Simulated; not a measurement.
# O: energies, forces and stress near the listed structure

How do energy, forces, pressure and gap of O change under further strains and shifts, swapped elements? Each case is one self-consistent run.

Method: DFT PBE, scalar-relativistic, plane waves, PAW.

1 further run of the same task is left out (it didn't finish).

**1. The system as given**

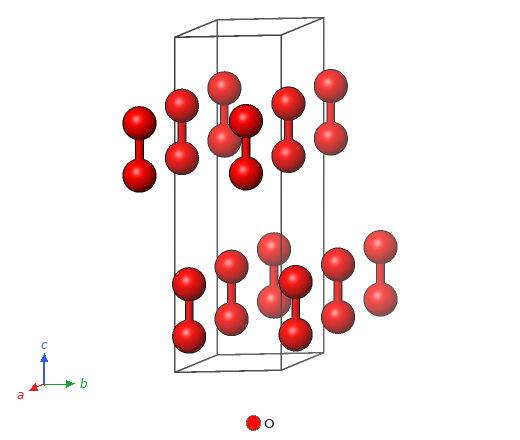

Start, viewed slightly off an axis; oxygen red. 3×2×1 cells are drawn.

As a file:

```
O
1.0
     2.45819    0.00000    0.00000
    -1.22910    2.12886    0.00000
     0.00000    0.00000    7.80733
O
4
Cartesian
  0.0000 1.4192 2.5616
  1.2291 0.7096 5.2457
  1.2291 0.7096 6.4653
  0.0000 1.4192 1.3421
```

The structure comes from the Materials Project (structure only).

**2. Substitution of an element, cell strained: O → S, first probe**

The change: S takes all sites of O, and lengths are scaled by 1.355 as a first guess of the size; strain xx, yy, zz, yz, xz, xy = -1.6, -1.6, -7.6, +0.0, +0.0, +0.0 %; atoms moved by 0.06 Å root mean square, at most 0.06 Å.

input.yaml reads:

```yaml
crystal:
  lattice:
    - [3.2751619344, 0.0, 0.0]
    - [-1.6375809672, 2.8363734367, 0.0]
    - [0.0, 0.0, 9.7675251245]
  atoms:
    - { symbol: S, position: [0.33333333, 0.66666667, 0.3357883994] }
    - { symbol: S, position: [0.66666667, 0.33333333, 0.6642116006] }
    - { symbol: S, position: [0.66666667, 0.33333333, 0.8357883994] }
    - { symbol: S, position: [0.33333333, 0.66666667, 0.1642116006] }
basis:
  ecutwfc: 420
kpoints:
  mp_grid: { grid: [6, 6, 2] }
hamiltonian:
  xc: pbe
scf:
  occupations: { method: gaussian, width: 0.1 }
output:
  forces: true
  stress: true
  eigenvalues: true
```

Command:

```sh
> dft run input.yaml --threads 1 --pin off --max-ram 1331MiB --backend cpu --events-out ev --progress --plain --runs-dir out
```

The program printed, shortened:

```text
Warning: RAYON_NUM_THREADS=1 ignored (pool sized by the plan → 1); use --threads N
[...]
Pseudopotentials: kind: paw
Pseudopotential: S, paw, valence charge 6, recommended cutoff 420 eV (normal), S.paw
Functional definition: PBE
[...]
Crystal: 4 atoms, lattice volume = 90.736 Å³
Basis set: ecut = 420 eV, 1809 PW (Γ), exchange–correlation on 48×48×144 points (8 copies of the dense FFT grid, shifted against one another)
Bands: 16, of which v1, the nominal top of the filled ones, is band 12 counted from 1 (11 counted from 0)
Symmetry: 24 space group operations
Space group: P63/mmc (ITA 194), of the structure as read, at distance tolerance 4.5e-5 Å
k-points: 14 of 72
[...]
SCF iter   1: F=—  HF=-3605.176466 eV  |F-HF|=—  |Δ(HF+E_count)|=         —  Δρ=4.11e-3  dr2=1.90e-2  ethr=1.77e-3  ⟨swp⟩=5.8  Hψ=1364  notcnv=0
[...]
SCF iter   6: F=-3605.158384 eV  HF=-3605.158384 eV  |F-HF|=2.83e-8  |Δ(HF+E_count)|=   6.24e-7  Δρ=3.82e-6  dr2=5.41e-9  ethr=4.17e-10  ⟨swp⟩=7.6  Hψ=1300  notcnv=0
[...]
SCF converged after 6 iterations
Free energy (F): -3605.158384 eV
[...]
E sigma→0 (E₀):  -3605.149600 eV
Entropy (-TS):   -0.017569 eV (-4.392 meV/atom)
Fermi energy:    5.314718 eV
[...]
--- Forces (eV/Å), atoms counted from 1 ---
  atom   1  S      0.00000000     0.00000000    11.92907136
  atom   2  S      0.00000000    -0.00000000   -11.92907136
  atom   3  S      0.00000000    -0.00000000    11.92907136
  atom   4  S      0.00000000     0.00000000   -11.92907136
[...]
--- Stress (GPa, compression-positive) ---
       -2.549724       0.000000       0.000000
        0.000000      -2.549724       0.000000
        0.000000       0.000000      71.172392
  P = ⅓ Tr σ = 22.0243 GPa (220.243 kbar)
--- Band table (eV; the first three rows and the last of 14) ---
  k-point 0: bands = ["-13.5879", "-13.5278", "-6.3470", "-5.6040", "-1.8011", "-0.2131", "1.7681", "1.7681", "1.8041", "1.8041", "7.0385", "7.0385", "7.2172", "7.2172", "8.0864", "9.3901"]
[...]
```

It took 2.8 s on 1 thread of an x86-64 CPU, shared host; peak memory 0.33 GiB.

**3. One element swapped, cell strained: O → S**

input.yaml, as its differences from that of step 2:

```diff
@@ -13,3 +13,3 @@
 kpoints:
-  mp_grid: { grid: [6, 6, 2] }
+  mp_grid: { grid: [15, 15, 6] }
 hamiltonian:
@@ -22 +22,2 @@
   eigenvalues: true
+  populations: true
```

Command:

```sh
> dft run input.yaml --threads 1 --pin off --max-ram 1331MiB --backend cpu --events-out ev --progress --plain --runs-dir out
```

The program printed, shortened:

```text
Warning: RAYON_NUM_THREADS=1 ignored (pool sized by the plan → 1); use --threads N
[...]
[... 3 set-up lines as earlier in the session ...]
[...]
Crystal: 4 atoms, lattice volume = 90.736 Å³
Basis set: ecut = 420 eV, 1809 PW (Γ), exchange–correlation on 48×48×144 points (8 copies of the dense FFT grid, shifted against one another)
Bands: 16, of which v1, the nominal top of the filled ones, is band 12 counted from 1 (11 counted from 0)
[... 2 set-up lines as earlier in the session ...]
k-points: 108 of 1350
[...]
SCF iter   1: F=—  HF=-3605.209296 eV  |F-HF|=—  |Δ(HF+E_count)|=         —  Δρ=4.17e-3  dr2=1.99e-2  ethr=1.77e-3  ⟨swp⟩=5.8  Hψ=10570  notcnv=0
[...]
E sigma→0 (E₀):  -3605.186447 eV
Entropy (-TS):   -0.009016 eV (-2.254 meV/atom)
Fermi energy:    5.205983 eV
[...]
--- Forces (eV/Å), atoms counted from 1 ---
  atom   1  S     -0.00000000     0.00000000    11.89338266
  atom   2  S      0.00000000    -0.00000000   -11.89338266
  atom   3  S      0.00000000    -0.00000000    11.89338266
  atom   4  S     -0.00000000     0.00000000   -11.89338266
[...]
--- Stress (GPa, compression-positive) ---
       -2.915634       0.000000       0.000000
        0.000000      -2.915634       0.000000
        0.000000       0.000000      71.806257
  P = ⅓ Tr σ = 21.9917 GPa (219.917 kbar)
--- Band table (eV; the first three rows and the last of 108) ---
  k-point 0: bands = ["-13.5867", "-13.5265", "-6.3477", "-5.6046", "-1.8025", "-0.2145", "1.7698", "1.7698", "1.8058", "1.8058", "7.0390", "7.0390", "7.2178", "7.2178", "8.0863", "9.3915"]
[...]
--- Löwdin populations: 4 sites ---
  site symbol       q [e]
     0      S      5.8804
     1      S      5.8804
     2      S      5.8804
     3      S      5.8804
  spilling = 0.019940 (of n_electrons = 24.000000)
```

Wall time 22 s (1 thread of an x86-64 CPU, shared host); peak memory 0.42 GiB.

By site:

```csv
atom,Löwdin electrons
S1,5.88
S2,5.88
S3,5.88
S4,5.88
```

The Löwdin counts miss 0.48 of the 24 electrons, which the atomic orbitals do not span, so they are no charges.

**4. Variant: ecutwfc 250 eV, mp_grid.grid [19, 19, 8], accuracy high**

input.yaml, as its differences from that of step 3:

```diff
@@ -11,5 +11,5 @@
 basis:
-  ecutwfc: 420
+  ecutwfc: "250 eV"
 kpoints:
-  mp_grid: { grid: [15, 15, 6] }
+  mp_grid: { grid: [19, 19, 8] }
 hamiltonian:
@@ -20,4 +20,4 @@
   forces: true
+  eigenvalues: true
   stress: true
-  eigenvalues: true
-  populations: true
+accuracy: high
```

Command:

```sh
> dft run input.yaml --threads 1 --pin off --max-ram 1331MiB --backend cpu --events-out ev --progress --plain --runs-dir out
```

The program printed, shortened:

```text
Warning: basis.ecutwfc = 250 eV is below the records' recommended 420 eV, and the density's cutoff is lower with it unless basis.ecutrho_ratio is high enough to keep the records' density cutoff: compare with a run at a higher cutoff
Warning: RAYON_NUM_THREADS=1 ignored (pool sized by the plan → 1); use --threads N
[...]
[... 3 set-up lines as earlier in the session ...]
[...]
Crystal: 4 atoms, lattice volume = 90.736 Å³
Basis set: ecut = 250 eV, 847 PW (Γ), exchange–correlation on 40×40×120 points (8 copies of the dense FFT grid, shifted against one another)
Bands: 16, of which v1, the nominal top of the filled ones, is band 12 counted from 1 (11 counted from 0)
[... 2 set-up lines as earlier in the session ...]
k-points: 200 of 2888
[...]
SCF iter   1: F=—  HF=-3604.849957 eV  |F-HF|=—  |Δ(HF+E_count)|=         —  Δρ=5.84e-3  dr2=2.44e-2  ethr=1.77e-3  ⟨swp⟩=6.1  Hψ=19425  notcnv=0
[...]
SCF iter   8: F=-3604.830647 eV  HF=-3604.830647 eV  |F-HF|=8.19e-12  |Δ(HF+E_count)|=  8.69e-11  Δρ=1.63e-7  dr2=1.64e-11  ethr=1.00e-12  ⟨swp⟩=3.3  Hψ=14439  notcnv=0
[...]
SCF converged after 8 iterations
Free energy (F): -3604.830647 eV
[...]
E sigma→0 (E₀):  -3604.826286 eV
Entropy (-TS):   -0.008722 eV (-2.181 meV/atom)
Fermi energy:    5.212163 eV
[...]
--- Forces (eV/Å), atoms counted from 1 ---
  atom   1  S     -0.00000000    -0.00000000    12.06000736
  atom   2  S      0.00000000     0.00000000   -12.06000736
  atom   3  S      0.00000000     0.00000000    12.06000736
  atom   4  S     -0.00000000    -0.00000000   -12.06000736
[...]
--- Stress (GPa, compression-positive) ---
       -2.892128      -0.000000       0.000000
        0.000000      -2.892128       0.000000
        0.000000       0.000000      72.743211
  P = ⅓ Tr σ = 22.3197 GPa (223.197 kbar)
--- Band table (eV; the first three rows and the last of 200) ---
  k-point 0: bands = ["-13.5882", "-13.5339", "-6.3352", "-5.5820", "-1.8046", "-0.2206", "1.7594", "1.7594", "1.7995", "1.7995", "7.0416", "7.0416", "7.2142", "7.2142", "8.1085", "9.4469"]
[...]
```

Wall time 18 s (1 thread of an x86-64 CPU, shared host); peak memory 0.4 GiB.

```csv
run,ending,energy change,pressure (GPa),gap (eV),force (eV/Å),cycles,time
step 3,converged,0,22.0,0.00,11.89,8,22 s
variant,converged,+90.1 meV/atom,22.3,0.00,12.06,8,18 s
```

Changing the cutoff, k-point mesh and accuracy level moves the energy by +90.1 meV/atom, and the pressure goes from 22.0 to 22.3 GPa and the largest force goes from 11.89 to 12.06 eV/Å. More than one kind of setting changed, and this run alone doesn't tell their shares apart. The log warns that the cutoff is under what these potentials recommend, so the shift holds truncation error. The variant is not converged in its settings.

**5. Substitution of an element, cell strained: O → S, first probe**

What differs from the listed cell: S takes all sites of O, and lengths are scaled by 1.355 as a first guess of the size; strain xx, yy, zz, yz, xz, xy = -2.9, -2.9, -2.9, +0.0, +0.0, +0.0 %.

input.yaml reads:

```yaml
crystal:
  lattice:
    - [3.2333404464, 0.0, 0.0]
    - [-1.6166702232, 2.8001549656, 0.0]
    - [0.0, 0.0, 10.2692210696]
  atoms:
    - { symbol: S, position: [0.33333333, 0.66666667, 0.32810331] }
    - { symbol: S, position: [0.66666667, 0.33333333, 0.67189669] }
    - { symbol: S, position: [0.66666667, 0.33333333, 0.82810331] }
    - { symbol: S, position: [0.33333333, 0.66666667, 0.17189669] }
basis:
  ecutwfc: 420
kpoints:
  mp_grid: { grid: [6, 6, 2] }
hamiltonian:
  xc: pbe
scf:
  occupations: { method: gaussian, width: 0.1 }
output:
  forces: true
  stress: true
  eigenvalues: true
```

Command:

```sh
> dft run input.yaml --threads 1 --pin off --max-ram 1331MiB --backend cpu --events-out ev --progress --plain --runs-dir out
```

The program printed, shortened:

```text
[...]
SCF converged after 7 iterations
Free energy (F): -3602.987504 eV
[...]
E sigma→0 (E₀):  -3602.976571 eV
Entropy (-TS):   -0.021866 eV (-5.467 meV/atom)
Fermi energy:    5.314647 eV
[...]
--- Forces (eV/Å), atoms counted from 1 ---
  atom   1  S     -0.00000000    -0.00000000    19.24031863
  atom   2  S      0.00000000     0.00000000   -19.24031863
  atom   3  S      0.00000000     0.00000000    19.24031863
  atom   4  S     -0.00000000    -0.00000000   -19.24031863
[...]
--- Stress (GPa, compression-positive) ---
       -2.001147      -0.000000       0.000000
        0.000000      -2.001147       0.000000
        0.000000       0.000000     106.261839
  P = ⅓ Tr σ = 34.0865 GPa (340.865 kbar)
--- Band table (eV; the first three rows and the last of 14) ---
  k-point 0: bands = ["-14.5026", "-14.4773", "-6.3279", "-5.8769", "-1.8959", "-0.8597", "1.1603", "1.1603", "1.1742", "1.1742", "7.2210", "7.2210", "7.3137", "7.3137", "7.9703", "8.8026"]
[...]
```

Run time: 3.5 s. Hardware: 1 thread of an x86-64 CPU, shared host; peak memory 0.33 GiB.

[end of part 1 of 2]
